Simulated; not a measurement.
**Single-point calculation of HgPt**

The run: single-point calculation of HgPt (P4/mmm, 2 atoms in the cell). Method and program: DFT, r2SCAN, plane waves, PAW, no spin polarisation.

The structure derives from a Materials Project entry. Figures and captions count atoms from 1; the log counts them from 0 in places.

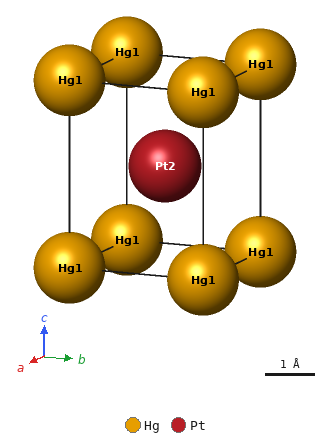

*The structure as given in the input (spheres-only view of the cell of the calculation, seen slightly off an axis; atoms are numbered from 1 in the order of the input).*

Input file
```yaml
crystal:
  lattice:
    - [3.023661, 0.0, 0.0]
    - [0.0, 3.023661, 0.0]
    - [0.0, 0.0, 3.98766]
  atoms:
    - { symbol: Hg, position: [0.0, 0.0, 0.0] }
    - { symbol: Pt, position: [0.5, 0.5, 0.5] }
kpoints:
  mp_grid: { grid: [12, 12, 9] }
  band_path:
    path:
      - [0.0, 0.0, 0.0]
      - [0.0, 0.5, 0.0]
      - [0.5, 0.5, 0.0]
      - [0.0, 0.0, 0.0]
      - [0.0, 0.0, 0.5]
      - [0.0, 0.5, 0.5]
      - [0.5, 0.5, 0.5]
      - [0.0, 0.0, 0.5]
      - [0.0, 0.5, 0.0]
    npoints: 5
scf:
  occupations: { method: tetrahedron_uncorrected }
hamiltonian:
  xc: r2scan
  pseudopotentials: { kind: paw }
output:
  forces: true
  stress: true
  eigenvalues: true
  efg: { contact_densities: true }
  write_density: true
  write_potential: true
  elf: true
  volumetric_format: npy
```

Launch command:
```bash
dft run input.yaml --threads 1 --pin off --max-ram 2048MiB --backend cpu --events-out ev --progress --plain --runs-dir out
```

The program's output
```
Pt, Hg: output.efg is read without spin–orbit coupling, which moves field gradients at and beside such atoms by some per cent and up to a factor of two; PAW files take it under magnetization.noncollinear and magnetization.spin_orbit
Engine: dft, aarch64-unknown-linux-gnu
Pseudopotentials: kind: paw
Pseudopotential: Hg, paw, valence charge 20, recommended cutoff 500 eV (meta_gga), Hg.paw
Pseudopotential: Pt, paw, valence charge 18, recommended cutoff 500 eV (meta_gga), Pt.paw
Functional definition: r2SCAN
  parameter k0 = 0.174
  parameter k1 = 0.065
  parameter a1 = 4.9479
  exchange = r2scan_x(k0 = k0, k1 = k1, a1 = a1)
  correlation = r2scan_c
Crystal: 2 atoms, lattice volume = 36.457 Å³
Basis set: ecut = 500 eV, 943 PW (Γ), exchange–correlation on 96×96×120 points (64 copies of the dense FFT grid, shifted against one another)
Bands: 23, of which v1, the nominal top of the filled ones, is band 19 counted from 1 (18 counted from 0)
Symmetry: 16 space group operations
Space group: P4/mmm (ITA 123), of the structure as read, at distance tolerance 3.3e-5 Å
k-points: 140 of 1296
Non-local potential: Hg, projectors of the file, l = 0: 3, l = 1: 2, l = 2: 2, l = 3: 1
Non-local potential: Pt, projectors of the file, l = 0: 3, l = 1: 2, l = 2: 2, l = 3: 1
PAW form: soft (Blöchl's): semilocal exchange-correlation on the pseudo side does not see the compensation charge
PAW frozen core: Hg, regenerated for the run's functional (the file was generated under x = pbe(κ = 0.804, μ = 0.2195149727645171), c = pbe(β = 0.06672455060314922))
PAW frozen core: Pt, regenerated for the run's functional (the file was generated under x = pbe(κ = 0.804, μ = 0.2195149727645171), c = pbe(β = 0.06672455060314922))
PAW one-centre angular grid: Hg, 590 points (default); XC on 160 Gauss nodes
PAW one-centre angular grid: Pt, 590 points (default); XC on 160 Gauss nodes
Initial density: superposition of atomic densities (neutral atoms: chi_scale 0, normalization atom), corrected by the library's trained network
Initial wavefunctions: pseudopotential atomic-orbital guess
Functional: x = r2scan, c = r2scan; τ floored in thin density (d = 2e-4 eV/Å³)
SCF iter   1: F=—  HF=-26364.553895 eV  |F-HF|=—  |Δ(HF+E_count)|=         —  Δρ=1.34e-2  dr2=6.23e-2  dr2_τ=2.26e-2  ethr=1.77e-3  ⟨swp⟩=5.3  Hψ=12777  notcnv=0
preconditioner: auto → Kerker (q_TF=auto, 2.747 Å⁻¹)  [metal: no gap  n_scr=14 (ndim 8)  ℏωp=28.8 eV  f_vac=0.000]
SCF iter   2: F=—  HF=-26364.544997 eV  |F-HF|=—  |Δ(HF+E_count)|=   8.90e-3  Δρ=5.69e-3  dr2=8.62e-3  dr2_τ=1.90e-3  ethr=1.64e-4  ⟨swp⟩=2.2  Hψ=5263  notcnv=0  defer=3
SCF iter   3: F=—  HF=-26364.544966 eV  |F-HF|=—  |Δ(HF+E_count)|=   3.11e-5  Δρ=1.98e-3  dr2=9.67e-4  dr2_τ=9.45e-5  ethr=2.27e-5  ⟨swp⟩=2.0  Hψ=5232  notcnv=0  defer=3
SCF iter   4: F=—  HF=-26364.545159 eV  |F-HF|=—  |Δ(HF+E_count)|=   1.93e-4  Δρ=4.36e-4  dr2=4.19e-5  dr2_τ=7.24e-6  ethr=2.55e-6  ⟨swp⟩=2.0  Hψ=5140  notcnv=0  defer=3
SCF iter   5: F=—  HF=-26364.545228 eV  |F-HF|=—  |Δ(HF+E_count)|=   6.85e-5  Δρ=1.30e-4  dr2=5.58e-6  dr2_τ=3.14e-7  ethr=1.10e-7  ⟨swp⟩=2.1  Hψ=5313  notcnv=0  defer=3
SCF iter   6: F=—  HF=-26364.545235 eV  |F-HF|=—  |Δ(HF+E_count)|=   7.56e-6  Δρ=2.85e-5  dr2=2.29e-7  dr2_τ=1.46e-8  ethr=1.47e-8  ⟨swp⟩=2.6  Hψ=5440  notcnv=0  defer=3
SCF iter   7: F=-26364.545235 eV  HF=-26364.545235 eV  |F-HF|=3.03e-9  |Δ(HF+E_count)|=   2.93e-7  Δρ=1.10e-5  dr2=4.55e-8  dr2_τ=3.13e-9  ethr=2.63e-10  ⟨swp⟩=8.0  Hψ=19377  notcnv=0
SCF 1 converged in 7 iterations: F = -26364.545235 eV  dr2 = 4.55e-8
  greatest PAW one-centre occupation: 1.001 electrons in one spin orbital (limit 2), on the Hg atom at site 0 (counted from 0), in its partial waves of l = 0
NSCF: frozen V_eff on 41 k-points
SCF converged after 7 iterations
Free energy (F): -26364.545235 eV
Harris-Foulkes:  -26364.545235 eV  (|F-HF|=3.03e-9)
Internal energy: -26364.545219 eV  (E = F + TS)
E sigma→0 (E₀):  -26364.545235 eV
Entropy (-TS):   -0.000016 eV (-0.008 meV/atom)
Fermi energy:    19.182716 eV
--- Per-component energies (eV) ---
  E_band       = -530.204017
  E_kinetic    = 1241.498381
  E_local      = -3815.290373  (includes V_loc(G=0)·N_el)
  E_nonlocal   = 277.319969
  E_hartree    = 1553.946401
  E_xc         = -457.864435
  E_vxc        = -626.245724  (∫ρ·V_xc dr)
  E_paw        = -19450.978358  (= ΣΔE_a)
  E_vpaw       = -756.702795  (= ΣTr[D̂ρ^β])
  E_aug_tail   = 0.000540  (compensation charges beyond the density's cutoff)
  E_vtau       = 41.310755  (kinetic-family band-sum trace: ∫τ·v_τ [+ j·A + Jᵃ·Aᵃ] dr)
  E_ewald      = -5712.796922
  E_core_change = -0.380422  (= ΣΔE_core)
  E_smearing   = -0.000016  (= −TS)
  E_closure    = 0.000000  (closes the sum)
  Σ components = -26364.545235   (vs F -26364.545235, Δ=0.00e0)
--- Forces (eV/Å), atoms counted from 1 ---
  atom   1  Hg    -0.00000000     0.00000000     0.00000000
  atom   2  Pt     0.00000000    -0.00000000    -0.00000000
  max |Σ_I F_I| component: 6.84e-29 eV/Å
--- Stress (GPa, compression-positive) ---
       -4.594030      -0.000000      -0.000000
       -0.000000      -4.594030      -0.000000
       -0.000000      -0.000000      -5.444637
  P = ⅓ Tr σ = -4.8776 GPa (-48.776 kbar)
--- PAW observables at the nuclei: V_zz in 10²¹ V/m², potentials from the cell's mean, atoms counted from 1 ---
  atom   1  Hg V_zz =   -11.698390   η = 0.0000   by run symmetry: allowed
            electrostatic potential = -16801.300704 V   contact ρ = 14123052.110429 e/Å³
  atom   2  Pt V_zz =   +11.489050   η = 0.0000   by run symmetry: allowed
            electrostatic potential = -16124.912462 V   contact ρ = 12079001.809577 e/Å³
--- Band table (eV; the first three rows and the last of 140) ---
  k-point 0: bands = ["-98.2762", "-80.5687", "-46.1077", "-46.1077", "-46.0916", "-34.2534", "-34.1719", "-34.1719", "9.0569", "10.4311", "10.7151", "12.0060", "12.0060", "12.5325", "15.3956", "16.1137", "17.9512", "17.9512", "18.2539", "20.7296", "25.1910", "27.9874", "27.9874"]
  k-point 1: bands = ["-98.2761", "-80.5687", "-46.1077", "-46.1077", "-46.0917", "-34.2539", "-34.1720", "-34.1720", "9.2002", "10.4502", "10.7735", "12.0244", "12.0244", "12.5386", "15.3534", "16.0101", "17.8445", "17.8445", "18.2398", "19.7221", "26.4960", "28.3109", "28.3109"]
  k-point 2: bands = ["-98.2761", "-80.5687", "-46.1076", "-46.1076", "-46.0918", "-34.2551", "-34.1720", "-34.1720", "9.6007", "10.4998", "10.9567", "12.0727", "12.0727", "12.5542", "15.2462", "15.6066", "17.5859", "17.5859", "18.1572", "18.2041", "29.0578", "29.2176", "29.2176"]
  k-point 139: bands = ["-98.2736", "-80.5618", "-46.1501", "-46.1501", "-46.0846", "-34.2655", "-34.2655", "-34.2388", "10.7160", "11.2354", "11.2354", "12.4090", "13.2281", "14.6235", "15.1078", "15.1078", "17.4723", "19.1947", "20.9198", "24.3020", "24.4113", "24.4113", "25.8972"]
```

File rho_z.tsv
```
# z_ang	rho[e/angstrom^3]
# format = dft-planar-average/11
# lattice	3.023661000	0.000000000	0.000000000
# lattice	0.000000000	3.023661000	0.000000000
# lattice	0.000000000	0.000000000	3.987660000
# sites	2
# site	80	0.000000000	0.000000000	0.000000000
# site	78	1.511830500	1.511830500	1.993830000
0.000000	2.016668e0
0.132922	1.915979e0
0.265844	1.646304e0
0.398766	1.286465e0
0.531688	9.225924e-1
0.664610	6.244309e-1
0.797532	4.314452e-1
0.930454	3.493755e-1
1.063376	3.533822e-1
1.196298	4.355363e-1
1.329220	6.122611e-1
1.462142	8.749404e-1
1.595064	1.180291e0
1.727986	1.463436e0
1.860908	1.662759e0
1.993830	1.734408e0
2.126752	1.662759e0
2.259674	1.463436e0
2.392596	1.180291e0
2.525518	8.749404e-1
2.658440	6.122611e-1
2.791362	4.355363e-1
2.924284	3.533822e-1
3.057206	3.493755e-1
3.190128	4.314452e-1
3.323050	6.244309e-1
3.455972	9.225924e-1
3.588894	1.286465e0
3.721816	1.646304e0
3.854738	1.915979e0
```

File v_z.tsv
```
# z_ang	v_es[eV]	v_tot[eV]
# format = dft-planar-average/11
# xc	r2scan
# density_cutoff_ev	2000
# datasets	Hg=:simpson_from_first_knot:soft:shift=0	Pt=:simpson_from_first_knot:soft:shift=0
# lattice	3.023661000	0.000000000	0.000000000
# lattice	0.000000000	3.023661000	0.000000000
# lattice	0.000000000	0.000000000	3.987660000
# sites	2
# site	80	0.000000000	0.000000000	0.000000000
# site	78	1.511830500	1.511830500	1.993830000
0.000000	6.221312e0	-8.736162e0
0.132922	6.494528e0	-8.246193e0
0.265844	7.331776e0	-7.024834e0
0.398766	8.774030e0	-5.053918e0
0.531688	1.079659e1	-2.306357e0
0.664610	1.320425e1	8.186979e-1
0.797532	1.551861e1	3.732884e0
0.930454	1.707795e1	5.636359e0
1.063376	1.727205e1	5.790846e0
1.196298	1.593768e1	3.987637e0
1.329220	1.347097e1	8.000699e-1
1.462142	1.048608e1	-3.088633e0
1.595064	7.588309e0	-6.845177e0
1.727986	5.217530e0	-9.860957e0
1.860908	3.675032e0	-1.188055e1
1.993830	3.139281e0	-1.259300e1
2.126752	3.675032e0	-1.188055e1
2.259674	5.217530e0	-9.860957e0
2.392596	7.588309e0	-6.845177e0
2.525518	1.048608e1	-3.088633e0
2.658440	1.347097e1	8.000699e-1
2.791362	1.593768e1	3.987637e0
2.924284	1.727205e1	5.790846e0
3.057206	1.707795e1	5.636359e0
3.190128	1.551861e1	3.732884e0
3.323050	1.320425e1	8.186979e-1
3.455972	1.079659e1	-2.306357e0
3.588894	8.774030e0	-5.053918e0
3.721816	7.331776e0	-7.024834e0
3.854738	6.494528e0	-8.246193e0
```

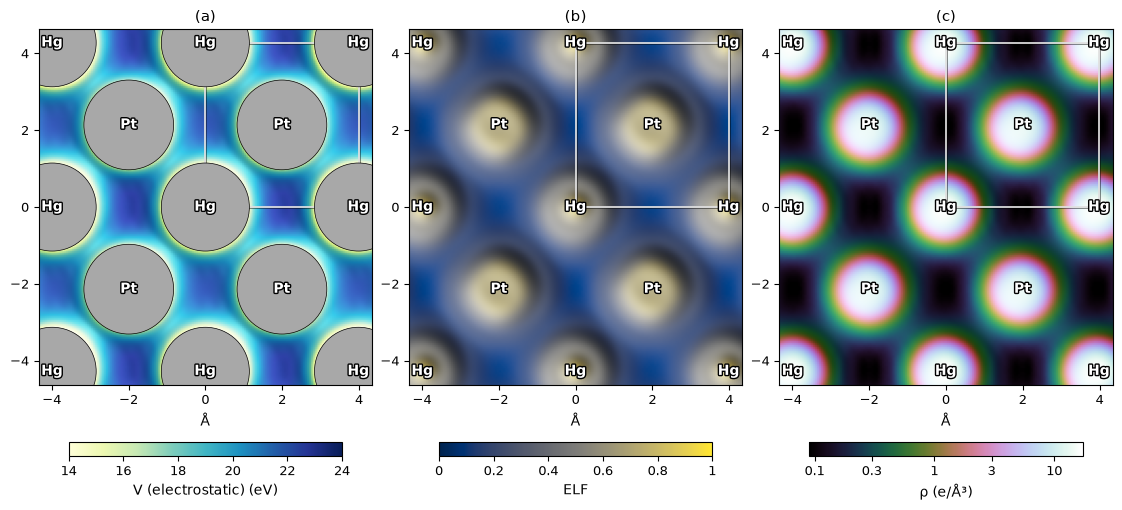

*(a) electrostatic potential energy of an electron; (b) ELF; (c) valence charge density (pseudo) on the (110) plane of the conventional cell. Grey discs, where drawn, cover atomic cores.*

The section cuts through Hg and Pt sites. Hg–Pt (2.92 Å): ρ is about 0.27 e/Å³ halfway; the ELF is about 0.20 at the midpoint. Away from the nuclei the density in this plane falls to 0.09 e/Å³ at its lowest. The strong features right at Hg and Pt lie inside the PAW spheres (semicore, d or f shells) and say nothing about bonding. Outside the cores the potential energy rises away from the atoms and is highest about 2.0 Å from the nearest atoms; outside the discs it spans about 8 eV, and its zero is arbitrary. The fields are those of the smooth PAW valence density.

Summary

| quantity | value |
| --- | --- |
| outcome | converged |
| space group (tolerance 0.01 Å) | P4/mmm (123) |
| electrons treated | 38 |
| free energy | −26364.5452 eV |
| Fermi energy | 19.183 eV |
| pressure | −4.88 GPa |
| largest force (length of the vector) | under 0.001 eV/Å |
| hardware | 1 thread of Arm Neoverse N1, 98 GiB of memory available, shared host |
| wall time | 33 s |
| peak memory | 0.48 GiB |

Notes

Settings chosen away from the usual ones: scf.occupations.width = null, scf.occupations.method = "tetrahedron_uncorrected". The program warns: the field gradients leave out spin–orbit coupling. Spin–orbit coupling is left out, which matters for Hg and Pt.
